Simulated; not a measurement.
# Single-point calculation, with input and output: AlN

AlN (P1, 12 atoms in the cell), computed with DFT, PBEsol, plane waves, PAW, no spin polarisation.

The structure derives from a Materials Project entry. Some settings of this run were made unusual or wrong on purpose. Figures and captions count atoms from 1; the log counts them from 0 in places.

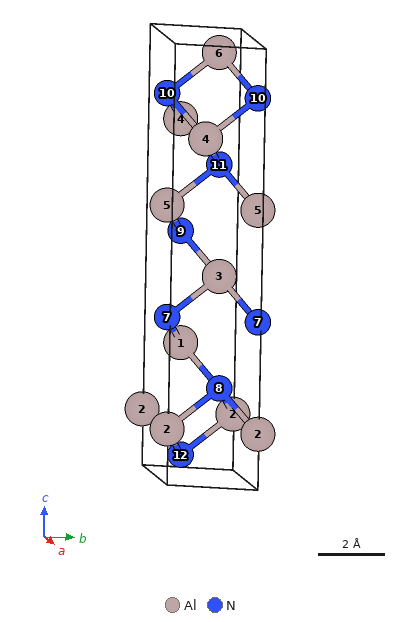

Fig. 1: The input geometry (ball-and-stick view of the cell of the calculation, set on other vectors, seen slightly off an axis; atoms are numbered from 1 in the order of the input). Near neighbours in the crystal (not all of them lie inside the picture): Al has 6 N at 2.02 Å; Al has 1 Al at 2.52 Å and 6 N at 2.02 Å; Al has 1 Al at 2.52 Å and 5 N at 1.51 to 2.24 Å; N has 6 Al at 2.02 Å; N has 5 Al at 1.51 to 2.24 Å.

### Input
```yaml
crystal:
  lattice:
    - [2.0226209166, -2.0226209166, 0.0]
    - [2.0226209166, 0.0, -2.0226209166]
    - [8.7646906386, 8.0904836664, 7.4162766942]
  atoms:
    - { symbol: Al, position: [0.6666666667, 0.5694444444, 0.2916666667] }
    - { symbol: Al, position: [0.0, -0.0416666667, 0.125] }
    - { symbol: Al, position: [0.3333333333, 0.1805555556, 0.4583333333] }
    - { symbol: Al, position: [0.6666666667, 0.4027777778, 0.7916666667] }
    - { symbol: Al, position: [1.0, 0.7916666667, 0.625] }
    - { symbol: Al, position: [0.3333333333, 0.0138888889, 0.9583333333] }
    - { symbol: "N", position: [1.0, -0.125, 0.375] }
    - { symbol: "N", position: [0.3333333333, 0.2638888889, 0.2083333333] }
    - { symbol: "N", position: [0.6666666667, 0.4861111111, 0.5416666667] }
    - { symbol: "N", position: [1.0, 0.7083333333, 0.875] }
    - { symbol: "N", position: [0.3333333333, 0.0972222222, 0.7083333333] }
    - { symbol: "N", position: [0.6666666667, 0.6527777778, 0.0416666667] }
basis:
  ecutwfc: 30
kpoints:
  mp_grid: { grid: [9, 9, 2] }
hamiltonian:
  xc: pbesol
scf:
  occupations: { method: gaussian, width: 0.05 }
  max_iter: 60
output:
  forces: true
  eigenvalues: true
  stress: true
```

Launched with:
```bash
dft run input.yaml --threads 2 --pin off --max-ram 5120MiB --backend cpu --events-out ev --progress --plain --runs-dir out
```

### Output
```
Warning: basis.ecutwfc = 30 eV is below the records' recommended 420 eV, and the density's cutoff is lower with it unless basis.ecutrho_ratio is high enough to keep the records' density cutoff: compare with a run at a higher cutoff
Engine: dft, aarch64-unknown-linux-gnu
Pseudopotentials: kind: paw
Pseudopotential: Al, paw, valence charge 3, recommended cutoff 420 eV (normal), Al.paw
Pseudopotential: N, paw, valence charge 5, recommended cutoff 420 eV (normal), N.paw
Functional definition: PBEsol
  exchange = pbesol_x
  correlation = pbesol_c
Crystal: 12 atoms, lattice volume = 99.294 Å³
Basis set: ecut = 30 eV, 47 PW (Γ), exchange–correlation on 16×16×54 points (8 copies of the dense FFT grid, shifted against one another)
Bands: 31, of which v1, the nominal top of the filled ones, is band 24 counted from 1 (23 counted from 0)
Symmetry: 1 space group operations
Space group: P1 (ITA 1), of the structure as read, at distance tolerance 4.6e-5 Å
k-points: 82 of 162 (time reversal used)
Non-local potential: Al, projectors of the file, l = 0: 2, l = 1: 2, l = 2: 1
Non-local potential: N, projectors of the file, l = 0: 2, l = 1: 2, l = 2: 1
PAW form: soft (Blöchl's): semilocal exchange-correlation on the pseudo side does not see the compensation charge
PAW frozen core: Al, regenerated for the run's functional, and the local potential with it (the file was generated under x = pbe(κ = 0.804, μ = 0.2195149727645171), c = pbe(β = 0.06672455060314922))
PAW frozen core: N, regenerated for the run's functional, and the local potential with it (the file was generated under x = pbe(κ = 0.804, μ = 0.2195149727645171), c = pbe(β = 0.06672455060314922))
PAW one-centre angular grid: Al, 110 points (default); XC on 64 Gauss nodes
PAW one-centre angular grid: N, 110 points (default); XC on 64 Gauss nodes
Initial density: superposition of atomic densities (neutral atoms: chi_scale 0, normalization atom), corrected by the library's trained network
Initial wavefunctions: pseudopotential atomic-orbital guess
Functional: x = pbesol(κ = 0.804, μ = 0.12345679012345678), c = pbesol(β = 0.046)
SCF iter   1: F=—  HF=-5193.301463 eV  |F-HF|=—  |Δ(HF+E_count)|=         —  Δρ=5.45e-1  dr2=2.92e2  ethr=1.77e-3  ⟨swp⟩=1.0  Hψ=3062  notcnv=0
preconditioner: auto → LDOS  [metal: Δε(μ)=0.026 eV  Ē_g=13.459 eV  σ=0.050 eV  W_gap=0.29  n_scr=10 (ndim 8)  ℏωp=25.8 eV  f_vac=0.011  D(μ)=1.45/eV (n_scr^D=6)  β→1.0]
SCF iter   2: F=—  HF=-4965.834862 eV  |F-HF|=—  |Δ(HF+E_count)|=    2.27e2  Δρ=3.89e-2  dr2=2.74e0  ethr=1.77e-3  ⟨swp⟩=1.3  Hψ=3475  notcnv=0  defer=17
preconditioner: auto → Kerker (q_TF=auto, 2.417 Å⁻¹)  [metal: Δε(μ)=0.018 eV  Ē_g=11.594 eV  σ=0.050 eV  W_gap=0.20  n_scr=10 (ndim 8)  ℏωp=22.4 eV  f_vac=0.001  D(μ)=0.79/eV (n_scr^D=4)  β→0.5]
SCF iter   3: F=—  HF=-4964.718887 eV  |F-HF|=—  |Δ(HF+E_count)|=    1.12e0  Δρ=1.86e-2  dr2=6.35e-1  ethr=1.77e-3  ⟨swp⟩=1.1  Hψ=3037  notcnv=0  defer=17
SCF iter   4: F=—  HF=-4964.438767 eV  |F-HF|=—  |Δ(HF+E_count)|=   2.80e-1  Δρ=1.96e-3  dr2=1.84e-2  ethr=1.32e-3  ⟨swp⟩=1.4  Hψ=2531  notcnv=0  defer=17
SCF iter   5: F=—  HF=-4964.433697 eV  |F-HF|=—  |Δ(HF+E_count)|=   5.07e-3  Δρ=6.78e-4  dr2=3.56e-3  ethr=3.84e-5  ⟨swp⟩=2.2  Hψ=3684  notcnv=0  defer=18
SCF iter   6: F=—  HF=-4964.432796 eV  |F-HF|=—  |Δ(HF+E_count)|=   9.01e-4  Δρ=1.90e-4  dr2=2.03e-4  ethr=7.42e-6  ⟨swp⟩=1.8  Hψ=2701  notcnv=0  defer=18
SCF iter   7: F=—  HF=-4964.432757 eV  |F-HF|=—  |Δ(HF+E_count)|=   3.89e-5  Δρ=7.58e-5  dr2=1.77e-5  ethr=4.24e-7  ⟨swp⟩=2.5  Hψ=3652  notcnv=0  defer=18
SCF iter   8: F=—  HF=-4964.429494 eV  |F-HF|=—  |Δ(HF+E_count)|=   3.26e-3  Δρ=8.29e-5  dr2=8.00e-6  ethr=3.69e-8  ⟨swp⟩=3.6  Hψ=5713  notcnv=0  defer=93
SCF iter   9: F=—  HF=-4964.429491 eV  |F-HF|=—  |Δ(HF+E_count)|=   3.51e-6  Δρ=3.63e-5  dr2=1.83e-6  ethr=1.67e-8  ⟨swp⟩=1.3  Hψ=2590  notcnv=0  defer=98
SCF iter  10: F=-4964.429490 eV  HF=-4964.429490 eV  |F-HF|=7.54e-8  |Δ(HF+E_count)|=   7.88e-7  Δρ=3.91e-6  dr2=8.06e-8  ethr=2.08e-10  ⟨swp⟩=5.4  Hψ=11469  notcnv=0
SCF 1 converged in 10 iterations: F = -4964.429490 eV  dr2 = 8.06e-8
  greatest PAW one-centre occupation: 0.656 electrons in one spin orbital (limit 2), on the N atom at site 11 (counted from 0), in its partial waves of l = 0
```

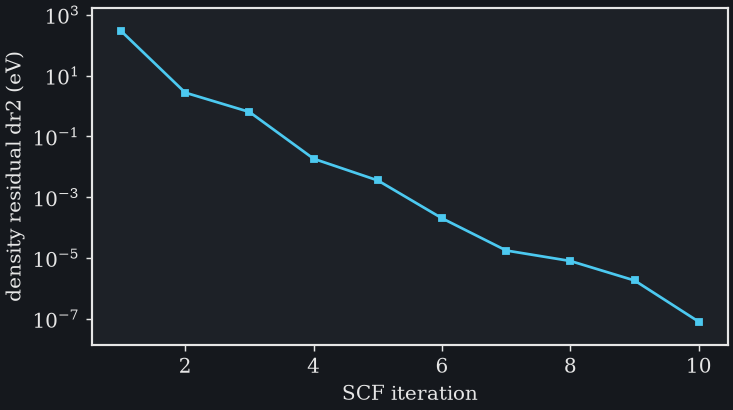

Fig. 2: Convergence of the self-consistent field: density residual dr2 against the SCF iteration. The residual falls at every step.

```
SCF converged after 10 iterations
Free energy (F): -4964.429490 eV
Harris-Foulkes:  -4964.429490 eV  (|F-HF|=7.54e-8)
Internal energy: -4964.428850 eV  (E = F + TS)
E sigma→0 (E₀):  -4964.429170 eV
Entropy (-TS):   -0.000639 eV (-0.053 meV/atom)
Fermi energy:    20.525068 eV
--- Per-component energies (eV) ---
  E_band       = 373.969861
  E_kinetic    = 699.204617
  E_local      = 64.328104  (includes V_loc(G=0)·N_el)
  E_nonlocal   = 257.816971
  E_hartree    = 14.906053
  E_xc         = -578.150261
  E_vxc        = -609.500350  (∫ρ·V_xc dr)
  E_paw        = -3419.655575  (= ΣΔE_a)
  E_vpaw       = -67.411076  (= ΣTr[D̂ρ^β])
  E_aug_tail   = -0.280500  (compensation charges beyond the density's cutoff)
  E_ewald      = -2002.881685
  E_core_change = 0.283427  (= ΣΔE_core)
  E_smearing   = -0.000639  (= −TS)
  E_closure    = -0.000000  (closes the sum)
  Σ components = -4964.429490   (vs F -4964.429490, Δ=0.00e0)
--- Forces (eV/Å), atoms counted from 1 ---
  atom   1  Al    -0.00466613    -0.04681880     0.17351513
  atom   2  Al     0.71610744     2.45802138     2.21820596
  atom   3  Al    -0.05088845    -0.06394806    -0.03975858
  atom   4  Al    -0.26343651    -0.25793912    -0.50636954
  atom   5  Al     0.10309651     0.10518977     0.02996001
  atom   6  Al   -14.47156637     5.75222536   -38.02824675
  atom   7  N     -0.11594395    -0.12521304    -0.05845476
  atom   8  N     -0.29321237    -0.43962643    -0.05774640
  atom   9  N      0.11896952     0.09823907     0.16478927
  atom  10  N     -0.16584823    -2.25593734    -1.49594094
  atom  11  N      0.20918484     0.10945051     0.10957952
  atom  12  N     14.23406374    -5.31670045    37.50794119
  max |Σ_I F_I| component: 1.75e-2 eV/Å
--- Stress (GPa, compression-positive) ---
      -87.743009       6.741827      52.797570
        6.741827     -80.889919       3.150828
       52.797570       3.150828      -1.464935
  P = ⅓ Tr σ = -56.6993 GPa (-566.993 kbar)
--- Band table (eV; the first three rows and the last of 82) ---
  k-point 0: bands = ["-11.8906", "-10.6901", "-10.3843", "-10.3051", "-8.4307", "-8.3438", "7.0576", "8.3359", "8.7157", "13.4301", "13.6107", "14.7659", "14.8240", "15.0975", "15.2569", "15.6903", "15.9724", "16.8989", "19.0646", "19.4289", "20.0454", "20.5381", "20.6501", "20.7391", "20.9738", "21.7146", "21.9127", "22.8915", "24.8789", "25.4454", "25.7380"]
  k-point 1: bands = ["-11.9126", "-10.5439", "-10.3747", "-9.0448", "-7.9430", "-7.8427", "7.3056", "7.8681", "10.4595", "10.9652", "14.7212", "14.7344", "14.9674", "15.1702", "15.5157", "15.8771", "16.7502", "19.3751", "19.9618", "20.0495", "20.2017", "20.4901", "20.6438", "21.1033", "21.2798", "21.7063", "22.4436", "23.7152", "25.4133", "26.0626", "26.1500"]
  k-point 2: bands = ["-11.4020", "-9.9019", "-9.3954", "-8.9239", "-8.7618", "-8.2819", "7.5509", "8.9253", "9.3910", "11.6644", "13.1606", "14.4107", "14.8029", "15.0650", "15.3079", "15.7303", "16.1537", "16.6995", "17.3770", "18.1249", "19.0338", "19.4631", "20.8098", "21.3738", "23.3724", "23.7795", "24.4149", "24.6083", "25.1715", "25.9809", "27.0776"]
  k-point 81: bands = ["-10.7289", "-9.4259", "-9.1866", "-8.9034", "-8.7405", "-8.5638", "7.6953", "8.1540", "8.7996", "9.3287", "9.4876", "9.6351", "11.5857", "12.4302", "13.1753", "13.5789", "13.9107", "14.0573", "14.3002", "14.5186", "15.2341", "15.3382", "15.5875", "16.8472", "20.9398", "21.8489", "22.9319", "23.6173", "24.4521", "25.4152", "26.4025"]
```

### What the run reported

- outcome: converged
- space group (tolerance 0.01 Å): P1 (1)
- electrons treated: 48
- free energy: −4964.4295 eV
- Fermi energy: 20.525 eV
- gap on the k-point mesh: none (metallic)
- pressure: −56.70 GPa
- largest force (length of the vector): 41.093 eV/Å
- hardware: 2 threads of Arm Neoverse V2, 24 GiB of memory available, shared host
- wall time: 1.6 s (CPU time 2.9 s)
- peak memory: 0.25 GiB

### What went wrong

This input holds a deliberate fault: a cutoff far too low (`basis.ecutwfc`). The plane-wave basis is far from complete, so energies, forces and above all the stress are wrong. The run converged all the same; its numbers are those of the faulty input and shouldn't be used. The program warns: the cutoff is below the recommended one.
